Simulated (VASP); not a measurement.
## Gap of SmClO, level by level

Aim: the band gap of SmClO at many levels of theory on one cell, with the cost of each. The levels: LDA, PBEsol, r2SCAN, TB-mBJ, BLYP, LAK, HSE06, PBEsol + SOC and TB-mBJ + SOC. The start is a cell from a database of measured crystal structures.

Method: PBEsol, DFT+U (Sm f 6 eV), spin-polarised from a ferromagnetic start; plane waves and PAW (Sm, Cl, O), in the first sound run; inputs show where later runs differ, in VASP 6.6.1.

The database entry behind the starting cell differs from later determinations by our own check (rounded inner coordinates), so it need not match the best structure at ambient conditions.

### Step 1. The starting structure

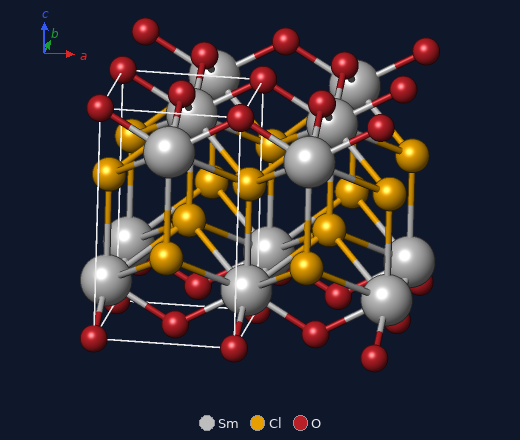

The cell as given, slightly off an axis (samarium light grey, chlorine orange, oxygen red). 2×2×1 cells are drawn. Some periodic images of atoms are drawn too.

As a file:

```xyz
6
Lattice="3.9820 0.0000 0.0000 0.0000 3.9820 0.0000 0.0000 0.0000 6.7210" Properties=species:S:1:pos:R:3 pbc="T T T"
Sm    0.0000    1.9910    1.1426
Sm    1.9910    0.0000    5.5784
Cl    0.0000    1.9910    4.2342
Cl    1.9910    0.0000    2.4868
O     0.0000    0.0000    0.0000
O     1.9910    1.9910    0.0000
```

### Step 2. Magnetic order: ferromagnetic

The properties of a magnet depend on its order, so a few collinear patterns are compared first on the cell as listed, beginning with all moments parallel. PBEsol restores the gradient expansion of exchange and is tuned for the cells of solids. A Hubbard U penalises fractional filling of the localised shell, which semilocal functionals favour.

INCAR

```
SYSTEM = SmClO
PREC = Accurate
ENCUT = 520
EDIFF = 1E-06
NELM = 150
ISMEAR = -1
SIGMA = 0.05
LREAL = .FALSE.
ALGO = Normal
GGA = PS
NBANDS = 44
ISPIN = 2
MAGMOM = 5 5 0 0 0 0
LDAU = .TRUE.
LDAUTYPE = 2
LDAUL = 3 -1 -1
LDAUU = 6 0 0
LDAUJ = 0 0 0
LDAUPRINT = 1
LASPH = .TRUE.
LMAXMIX = 6
AMIX = 0.2
BMIX = 1E-04
AMIX_MAG = 0.8
BMIX_MAG = 1E-04
LORBIT = 11
LWAVE = .FALSE.
LCHARG = .FALSE.
KPAR = 8
ISIF = 2
```

POSCAR

```
SmClO
1.0
    3.9820000000      0.0000000000      0.0000000000
    0.0000000000      3.9820000000      0.0000000000
    0.0000000000      0.0000000000      6.7210000000
Sm Cl O
2 2 2
Direct
    0.0000000000      0.5000000000      0.1700000000
    0.5000000000      0.0000000000      0.8300000000
    0.0000000000      0.5000000000      0.6300000000
    0.5000000000      0.0000000000      0.3700000000
    0.0000000000      0.0000000000      0.0000000000
    0.5000000000      0.5000000000      0.0000000000
```

KPOINTS

```
Automatic mesh
0
Gamma
6 6 4
0 0 0
```

The projector-augmented-wave data sets are Sm, Cl and O (PBE family, release 64).

Launch:

```bash
$ mpirun -np 8 vasp_std
```

What it wrote:

```text
[banner, memory and clock lines left out]
running    8 mpi-ranks, on    1 nodes
 distrk:  each k-point on    1 cores,    8 groups
 distr:  one band on    1 cores,    1 groups

 POSCAR found type information on POSCAR SmClO
 POSCAR found :  3 types and       6 ions
|                                                                             |
|           W    W    AA    RRRRR   N    N  II  N    N   GGGG   !!!           |
|           W    W   A  A   R    R  NN   N  II  NN   N  G    G  !!!           |
|           W    W  A    A  R    R  N N  N  II  N N  N  G       !!!           |
|           W WW W  AAAAAA  RRRRR   N  N N  II  N  N N  G  GGG   !            |
|           WW  WW  A    A  R   R   N   NN  II  N   NN  G    G                |
|           W    W  A    A  R    R  N    N  II  N    N   GGGG   !!!           |
|                                                                             |
|     For optimal performance we recommend to set                             |
|       NCORE = 2 up to number-of-cores-per-socket                            |
|     NCORE specifies how many cores store one orbital (NPAR=cpu/NCORE).      |
|     This setting can greatly improve the performance of VASP for DFT.       |
|     The default, NCORE=1 might be grossly inefficient on modern             |
|     multi-core architectures or massively parallel machines. Do your        |
|     Unfortunately you need to use the default for GW and RPA                |
|     calculations (for HF NCORE is supported but not extensively tested      |
|     yet).                                                                   |
|                                                                             |

|                                                                             |
|               ----> ADVICE to this user running VASP <----                  |
|                                                                             |
|     You enforced a specific xc type in the INCAR file but a different       |
|     [... a line on the potential file left out ...]
|     I HOPE YOU KNOW WHAT YOU ARE DOING!                                     |
|                                                                             |

 LDA part: xc-table for (Slater+PW92), standard interpolation
 POSCAR, INCAR and KPOINTS ok, starting setup
 FFT: planning ... GRIDC
 FFT: planning ... GRID_SOFT
 FFT: planning ... GRID
 WAVECAR not read
 entering main loop
       N       E                     dE             d eps       ncg     rms          rms(c)
DAV:   1     0.540768052796E+03    0.54077E+03   -0.21240E+04  7940   0.537E+03
DAV:   2     0.112739125800E+03   -0.42803E+03   -0.36040E+03  7804   0.549E+02
DAV:   3    -0.218984556928E+02   -0.13464E+03   -0.12498E+03  8428   0.250E+02
DAV:   4    -0.376807104098E+02   -0.15782E+02   -0.15447E+02  9436   0.829E+01
DAV:   5    -0.398679188736E+02   -0.21872E+01   -0.21203E+01 10500   0.294E+01    0.541E+01
DAV:   6    -0.420859584283E+02   -0.22180E+01   -0.22231E+01  9760   0.711E+01    0.899E+01
DAV:   7    -0.426572147972E+02   -0.57126E+00   -0.56159E+00  9488   0.136E+01    0.587E+01
DAV:   8    -0.444180686427E+02   -0.17609E+01   -0.82658E-01 10232   0.217E+01    0.435E+01
DAV:   9    -0.473226825066E+02   -0.29046E+01   -0.72527E+00  9848   0.811E+01    0.313E+01
DAV:  10    -0.475201516170E+02   -0.19747E+00   -0.28952E+00  9632   0.734E+01    0.462E+01
DAV:  11    -0.481669976942E+02   -0.64685E+00   -0.15080E+00  9720   0.141E+01    0.392E+01
DAV:  12    -0.480477986971E+02    0.11920E+00   -0.34132E-01 10312   0.115E+01    0.407E+01
DAV:  13    -0.481946238917E+02   -0.14683E+00   -0.16110E-01 10268   0.765E+00    0.342E+01
DAV:  14    -0.483632409515E+02   -0.16862E+00   -0.10268E-01  9776   0.108E+01    0.308E+01
DAV:  15    -0.484949465660E+02   -0.13171E+00   -0.40257E-01  9868   0.226E+01    0.262E+01
DAV:  16    -0.485172560620E+02   -0.22309E-01   -0.21392E-01  9700   0.316E+00    0.258E+01
DAV:  17    -0.485128647668E+02    0.43913E-02   -0.18929E-02 10496   0.118E+00    0.245E+01
DAV:  18    -0.485102181133E+02    0.26467E-02   -0.19408E-03  9992   0.896E-01    0.244E+01
DAV:  19    -0.484995054570E+02    0.10713E-01   -0.79629E-03  9704   0.302E+00    0.243E+01
DAV:  20    -0.484962998011E+02    0.32057E-02   -0.77951E-03  9704   0.905E-01    0.246E+01
DAV:  21    -0.484969730960E+02   -0.67329E-03   -0.22349E-03  9912   0.304E-01    0.240E+01
DAV:  22    -0.484968770599E+02    0.96036E-04   -0.24768E-04 10296   0.101E-01    0.239E+01
DAV:  23    -0.484970974884E+02   -0.22043E-03   -0.24885E-04  9344   0.362E-01    0.233E+01
DAV:  24    -0.484955735514E+02    0.15239E-02   -0.42028E-04  8924   0.112E+00    0.234E+01
DAV:  25    -0.484958397334E+02   -0.26618E-03   -0.12387E-04  9816   0.259E-01    0.233E+01
DAV:  26    -0.484954838909E+02    0.35584E-03   -0.61788E-05 10352   0.113E-01    0.233E+01
DAV:  27    -0.484955079978E+02   -0.24107E-04   -0.13221E-05  7520   0.426E-02    0.232E+01
DAV:  28    -0.484952475061E+02    0.26049E-03   -0.61337E-06  6440   0.792E-02    0.229E+01
DAV:  29    -0.484947864010E+02    0.46111E-03   -0.49294E-05  9264   0.124E-01    0.226E+01
DAV:  30    -0.484945045076E+02    0.28189E-03   -0.42410E-05  9440   0.620E-02    0.223E+01
DAV:  31    -0.484936950512E+02    0.80946E-03   -0.96903E-05  9616   0.190E-01    0.211E+01
DAV:  32    -0.484929569874E+02    0.73806E-03   -0.15003E-04 10056   0.216E-01    0.205E+01
DAV:  33    -0.484921418765E+02    0.81511E-03   -0.27577E-04 10176   0.175E-01    0.185E+01
DAV:  34    -0.484881403921E+02    0.40015E-02   -0.46235E-03  9748   0.945E-01    0.118E+01
DAV:  35    -0.484871849285E+02    0.95546E-03   -0.33578E-03  9152   0.369E-01    0.896E+00
DAV:  36    -0.484868261835E+02    0.35875E-03   -0.61105E-04 10468   0.253E-01    0.671E+00
DAV:  37    -0.484865811402E+02    0.24504E-03   -0.30664E-04  9752   0.134E-01    0.517E+00
DAV:  38    -0.484860306969E+02    0.55044E-03   -0.12062E-03 10000   0.612E-01    0.183E+00
DAV:  39    -0.484860310969E+02   -0.40000E-06   -0.77237E-04  9344   0.255E-01    0.106E+00
DAV:  40    -0.484860563391E+02   -0.25242E-04   -0.11874E-04 10056   0.279E-01    0.530E-01
DAV:  41    -0.484860751414E+02   -0.18802E-04   -0.14456E-04 10072   0.765E-02    0.464E-01
DAV:  42    -0.484860781170E+02   -0.29756E-05   -0.24984E-05  8004   0.183E-02    0.533E-01
DAV:  43    -0.484860787717E+02   -0.65472E-06   -0.66123E-07  4192   0.330E-02
   1 F= -.48486079E+02 E0= -.48486079E+02  d E =-.145093E-09  mag=    10.0000
```

Elapsed: 1.7 min, on 8 MPI ranks of Intel Xeon 6975P-C (Granite Rapids), shared host; peak memory 3.6 GiB.

The logs omit lines about the potential files and the build; timing stands in the text.

(Part 1 of 11 ends here.)

[Lines on the potential files, build, host, timing and source positions are cut from VASP's logs without a mark.]

[Logs are printed without paths, hosts, clocks, repeated set-up lines and the standing remarks that a program may print on its own settings, such as how far it seeks lower states.]

[Hosts, paths, dates, database ids (printed as entryN), source tags and the programs' standing remarks are cut or masked in the printed files.]

[A measured line is paired with the nearest computed mode of its activity, which favours agreement.]

[In band tables of VASP the shares of atoms and orbitals are scaled to a sum of 1 inside the atoms' spheres.]
